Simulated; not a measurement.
# CH₃F₂STa: a spread of methods and bases, part 2 of 2

Gaussian basis; the settings change from run to run. Earlier steps stand in the parts before.

**7. PBE-QIDH/ANO-RCC-VTZP**

Options: multiplicity 3, atoms shaken by 0.03 Å.

Input file in.yaml:

```yaml
crystal:
  periodic: [false, false, false]
  atoms:
    - {symbol: C, position_ang: [-0.882324, -0.143790, 0.604266]}
    - {symbol: Ta, position_ang: [0.866684, 0.016385, -0.597900]}
    - {symbol: F, position_ang: [1.956452, -1.320479, 0.148859]}
    - {symbol: F, position_ang: [0.302286, -0.258411, -2.305630]}
    - {symbol: S, position_ang: [1.633282, 1.967727, -0.276954]}
    - {symbol: H, position_ang: [-1.342862, -0.996902, 0.520573]}
    - {symbol: H, position_ang: [-0.672714, 0.041167, 1.676052]}
    - {symbol: H, position_ang: [-1.680332, 0.650819, 0.312876]}
basis:
  gaussian: {orbitals: ANO-RCC-VTZP}
magnetization: {spin_polarized: true, initial_magnetization: 2}
hamiltonian: {xc: {name: PBE-QIDH}}
output: {forces: true}
```

On the command line:

```sh
$ dft run in.yaml --threads 4 --pin off --events-out ev --progress --plain --max-ram 10444MiB
```

Output (excerpt; [...] marks lines left out):

```text
Functional definition: PBE-QIDH
  name "PBE-QIDH"
  cite "Brémond, Sancho-García, Pérez-Jiménez & Adamo, J. Chem. Phys. 141, 031101 (2014) doi:10.1063/1.4890314"
  cite "Perdew, Burke & Ernzerhof, Phys. Rev. Lett. 77, 3865 (1996) doi:10.1103/PhysRevLett.77.3865"
[...]
1970 factors; integrals over basis functions are off by at most 1.1e-3 eV
[...]
mean field -442003.35829930 eV, -16243.3238168623 hartree, gradient 2.9e-6 eV, S^2 2.011929; 6 other end points of the search recorded, 0 dependent functions left out
31 core orbitals not correlated: weight in the atoms' cores, before any rotation towards them, 1.000 or more for the frozen orbitals, at most 0.000 for the correlated occupied ones
reference -442003.35832300 eV, -16243.3238177336 hartree; 28, 26 occupied and 211, 213 virtual orbitals, 1970 factors
second order -65.31792069 eV of doubles, -0.00000000 eV of singles
[...]
Total energy: -442025.13096323 eV, -16244.1239475040 hartree
Relativity: scalar
Atom 0 at    -0.882324    -0.143790     0.604266 Å, force     1.064254     6.034948     0.268674 eV/Å
Atom 1 at     0.866684     0.016385    -0.597900 Å, force    -1.874880    -6.691334     0.404950 eV/Å
Atom 2 at     1.956452    -1.320479     0.148859 Å, force    -0.092143     0.602160     0.148851 eV/Å
Atom 3 at     0.302286    -0.258411    -2.305630 Å, force    -0.579978     0.289574    -1.156507 eV/Å
Atom 4 at     1.633282     1.967727    -0.276954 Å, force     2.408710     5.883965     0.891111 eV/Å
Atom 5 at    -1.342862    -0.996902     0.520573 Å, force    -2.514278    -4.997191    -0.378028 eV/Å
Atom 6 at    -0.672714     0.041167     1.676052 Å, force     0.118350    -0.051910    -0.545427 eV/Å
Atom 7 at    -1.680332     0.650819     0.312876 Å, force     1.469965    -1.070212     0.366375 eV/Å
Dipole moment:    -0.133836     0.138118     0.045771 e Å
```

It took 3.2 min on 4 threads of Arm Neoverse V2, shared host; peak memory 2.2 GiB.

Largest force 6.961 eV/Å, dipole 0.95 D, ⟨S²⟩ 2.012.

**8. B97/ANO-RCC-VTZP**

Options: high accuracy.

Input file in.yaml:

```yaml
crystal:
  periodic: [false, false, false]
  atoms:
    - {symbol: C, position_ang: [-0.927351, -0.089557, 0.600668]}
    - {symbol: Ta, position_ang: [0.838873, -0.028225, -0.584640]}
    - {symbol: F, position_ang: [1.981247, -1.337163, 0.089328]}
    - {symbol: F, position_ang: [0.301358, -0.235300, -2.356863]}
    - {symbol: S, position_ang: [1.630185, 1.942525, -0.240358]}
    - {symbol: H, position_ang: [-1.406832, -1.069983, 0.488588]}
    - {symbol: H, position_ang: [-0.693620, 0.072768, 1.656845]}
    - {symbol: H, position_ang: [-1.631761, 0.687734, 0.290632]}
basis:
  gaussian: {orbitals: ANO-RCC-VTZP}
hamiltonian: {xc: {name: B97}}
accuracy: high
output: {forces: true}
```

Launched as before.

Output (excerpt; [...] marks lines left out):

```text
Functional definition: B97
  name "B97"
  cite "Becke, J. Chem. Phys. 107, 8554 (1997) doi:10.1063/1.475007"
[...]
      + integral(e_c_pw_opposite_spin*poly(b97_u_opposite, cos0, cos1, cos2))
5116 factors; integrals over basis functions are off by at most 6.1e-9 eV
[...]
mean field -442087.75861550 eV, -16246.4254712741 hartree, gradient 3.0e-8 eV, S^2 0.000000; 0 other end points of the search recorded, 0 dependent functions left out
[...]
reference -442087.75861998 eV, -16246.4254714387 hartree; 58, 58 occupied and 212, 212 virtual orbitals, 5116 factors
Total energy: -442087.75861998 eV, -16246.4254714387 hartree
Relativity: scalar
Atom 0 at    -0.927351    -0.089557     0.600668 Å, force     0.019763    -0.002150    -0.014581 eV/Å
Atom 1 at     0.838873    -0.028225    -0.584640 Å, force     0.014906    -0.035372    -0.026169 eV/Å
Atom 2 at     1.981247    -1.337163     0.089328 Å, force    -0.045325     0.038676    -0.036468 eV/Å
Atom 3 at     0.301358    -0.235300    -2.356863 Å, force     0.024403    -0.007072     0.065111 eV/Å
Atom 4 at     1.630185     1.942525    -0.240358 Å, force     0.025683     0.023243    -0.007181 eV/Å
Atom 5 at    -1.406832    -1.069983     0.488588 Å, force    -0.014940    -0.018019     0.002143 eV/Å
Atom 6 at    -0.693620     0.072768     1.656845 Å, force    -0.006096    -0.003703     0.017517 eV/Å
Atom 7 at    -1.631761     0.687734     0.290632 Å, force    -0.018394     0.004395    -0.000372 eV/Å
Dipole moment:    -0.393989    -0.330684     0.121608 e Å
```

Wall time 7.2 min (4 threads of Arm Neoverse V2, shared host); peak memory 3.4 GiB.

Largest force 0.070 eV/Å, dipole 2.54 D.

**9. B97/def2-TZVPP**

Options: high accuracy, the search for lower states set to full.

Changes to in.yaml since step 8:

```diff
@@ -12,5 +12,6 @@
 basis:
-  gaussian: {orbitals: ANO-RCC-VTZP}
+  gaussian: {orbitals: def2-TZVPP}
 hamiltonian: {xc: {name: B97}}
 accuracy: high
+scf: {lower_state_search: full}
 output: {forces: true}
```

Same command.

Output (excerpt; [...] marks lines left out):

```text
Functional definition: B97
  name "B97"
  cite "Becke, J. Chem. Phys. 107, 8554 (1997) doi:10.1063/1.475007"
[...]
      + integral(e_c_pw_opposite_spin*poly(b97_u_opposite, cos0, cos1, cos2))
3958 factors; integrals over basis functions are off by at most 7.6e-7 eV
[...]
mean field -18912.54529773 eV, -695.0232203079 hartree, gradient 4.8e-8 eV, S^2 0.000000; 2 other end points of the search recorded, 0 dependent functions left out
[...]
reference -18912.54530038 eV, -695.0232204052 hartree; 28, 28 occupied and 205, 205 virtual orbitals, 3958 factors
Total energy: -18912.54530038 eV, -695.0232204052 hartree
Atom 0 at    -0.927351    -0.089557     0.600668 Å, force    -0.145882    -0.004003     0.098339 eV/Å
Atom 1 at     0.838873    -0.028225    -0.584640 Å, force    -0.043432    -0.200331    -0.060414 eV/Å
Atom 2 at     1.981247    -1.337163     0.089328 Å, force     0.141526    -0.163070     0.074452 eV/Å
Atom 3 at     0.301358    -0.235300    -2.356863 Å, force    -0.059511    -0.031220    -0.218247 eV/Å
Atom 4 at     1.630185     1.942525    -0.240358 Å, force     0.180970     0.414080     0.062225 eV/Å
Atom 5 at    -1.406832    -1.069983     0.488588 Å, force    -0.027022    -0.022994     0.008199 eV/Å
Atom 6 at    -0.693620     0.072768     1.656845 Å, force    -0.014009    -0.002356     0.031280 eV/Å
Atom 7 at    -1.631761     0.687734     0.290632 Å, force    -0.032640     0.009894     0.004167 eV/Å
Dipole moment:    -0.387872    -0.364355     0.102241 e Å
```

Wall time 51 s (4 threads of Arm Neoverse V2, shared host); peak memory 1.8 GiB.

Largest force 0.456 eV/Å, dipole 2.60 D.

**10. r2SCANh/def2-TZVPP**

Options: charge +1, multiplicity 2, atoms shaken by 0.03 Å, a point charge of -1.00 e beside it.

Input file in.yaml:

```yaml
crystal:
  periodic: [false, false, false]
  atoms:
    - {symbol: C, position_ang: [-0.901994, -0.113578, 0.601850]}
    - {symbol: Ta, position_ang: [0.835794, -0.052397, -0.583821]}
    - {symbol: F, position_ang: [1.979336, -1.330655, 0.100688]}
    - {symbol: F, position_ang: [0.289326, -0.194814, -2.332140]}
    - {symbol: S, position_ang: [1.610925, 1.876936, -0.189210]}
    - {symbol: H, position_ang: [-1.412057, -1.077284, 0.469524]}
    - {symbol: H, position_ang: [-0.706185, 0.082817, 1.650883]}
    - {symbol: H, position_ang: [-1.594712, 0.736034, 0.328278]}
basis:
  gaussian: {orbitals: def2-TZVPP, point_charges: [{charge: -1.00, position_ang: [6.882, -0.888, -0.248]}]}
total_charge: 1
magnetization: {spin_polarized: true, initial_magnetization: 1}
hamiltonian: {xc: {name: r2SCANh}}
output: {forces: true}
```

Same command.

Output (excerpt; [...] marks lines left out):

```text
Functional definition: r2SCANh
  name "r2SCANh"
  cite "Bursch, Neugebauer, Ehlert & Grimme, J. Chem. Phys. 156, 134105 (2022) doi:10.1063/5.0086040"
  cite "Furness, Kaplan, Ning, Perdew & Sun, J. Phys. Chem. Lett. 11, 8208 (2020) doi:10.1021/acs.jpclett.0c02405"
  cite "Furness, Kaplan, Ning, Perdew & Sun, J. Phys. Chem. Lett. 11, 9248 (2020) doi:10.1021/acs.jpclett.0c03077"
  parent r2scan
[...]
1290 factors; their error is unknown
[...]
mean field -18904.49300321 eV, -694.7273039424 hartree, gradient 7.2e-6 eV, S^2 0.757625; 5 other end points of the search recorded, 0 dependent functions left out
[...]
reference -18904.49301600 eV, -694.7273044126 hartree; 28, 27 occupied and 205, 206 virtual orbitals, 1290 factors
Total energy: -18904.49301600 eV, -694.7273044126 hartree
Atom 0 at    -0.901994    -0.113578     0.601850 Å, force    -0.650376     1.026265    -0.469933 eV/Å
Atom 1 at     0.835794    -0.052397    -0.583821 Å, force    -0.909219    -5.929726    -0.758570 eV/Å
Atom 2 at     1.979336    -1.330655     0.100688 Å, force    -0.831870     0.930092    -0.361140 eV/Å
Atom 3 at     0.289326    -0.194814    -2.332140 Å, force    -0.030774     0.192623     0.412416 eV/Å
Atom 4 at     1.610925     1.876936    -0.189210 Å, force     1.988833     4.690486     0.910851 eV/Å
Atom 5 at    -1.412057    -1.077284     0.469524 Å, force     0.040119     0.161734     0.040985 eV/Å
Atom 6 at    -0.706185     0.082817     1.650883 Å, force     0.244925    -0.274877     0.307259 eV/Å
Atom 7 at    -1.594712     0.736034     0.328278 Å, force     0.511250    -0.895204    -0.071807 eV/Å
Dipole moment:    -0.003905     0.360885     0.312856 e Å
```

Run time: 36 s. Hardware: 4 threads of Arm Neoverse V2, shared host; peak memory 1.2 GiB.

Largest force 6.047 eV/Å, ⟨S²⟩ 0.758.

**11. The runs in one table**

```csv
level,charge,multiplicity,geometry,functions,energy (eV),time
r2SCAN0/x2c-TZVPPall,0,1,relaxed,274,-442083.664,12 s
wB97X/ANO-RCC-VTZP,0,1,shaken,270,-442107.019,42 s
r2SCAN0/ANO-RCC-VTZP,0,1,"shaken, point charge",270,-442078.574,21 s
PBEsol/def2-mTZVPP,0,1,"relaxed, point charge",145,-18864.922,1.3 s
BHLYP/x2c-TZVPPall,0,1,relaxed,274,-442083.535,18 s
PBE-QIDH/ANO-RCC-VTZP,0,3,shaken,270,-442025.131,3.2 min
B97/ANO-RCC-VTZP,0,1,relaxed,270,-442087.759,7.2 min
B97/def2-TZVPP,0,1,relaxed,233,-18912.545,51 s
r2SCANh/def2-TZVPP,1,2,"shaken, point charge",233,-18904.493,36 s
```

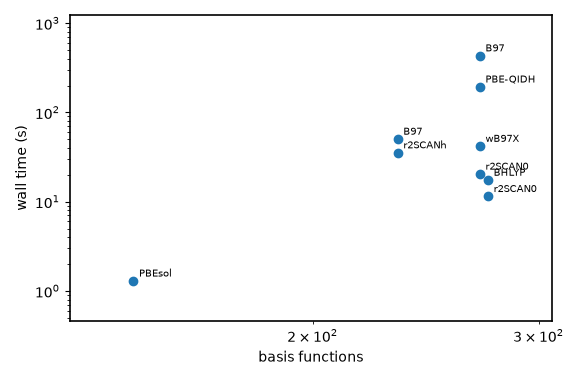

Wall time against the number of basis functions (shared host).

**12. Results**

The summary covers parts 1 to 2.

| quantity | value |
| --- | --- |
| runs | 9 |
| quickest | PBEsol/def2-mTZVPP, 1.3 s |
| slowest | B97/ANO-RCC-VTZP, 7.2 min |
| spread of total energies, same state and geometry | 423175.2 eV |
| dipole, same state and geometry | 2.54 to 2.60 D |

In words: Run time spans a factor of 334, from PBEsol/def2-mTZVPP to B97/ANO-RCC-VTZP. The jobs differ in tasks and options as well as level. Total energies at one charge and spin differ by 423175 eV between levels, so only differences within one level mean anything. Some of these runs are scalar-relativistic and others not, which shifts the totals of all-electron atoms past neon by eV; core potentials, where a basis has them, take the core out of the total altogether. At the PBE0-D4/def2-TZVP geometry and in the same state, runs without warnings or point charges leave forces up to 0.46 eV/Å (B97/def2-TZVPP), against 11.5 eV/Å where the atoms were moved.
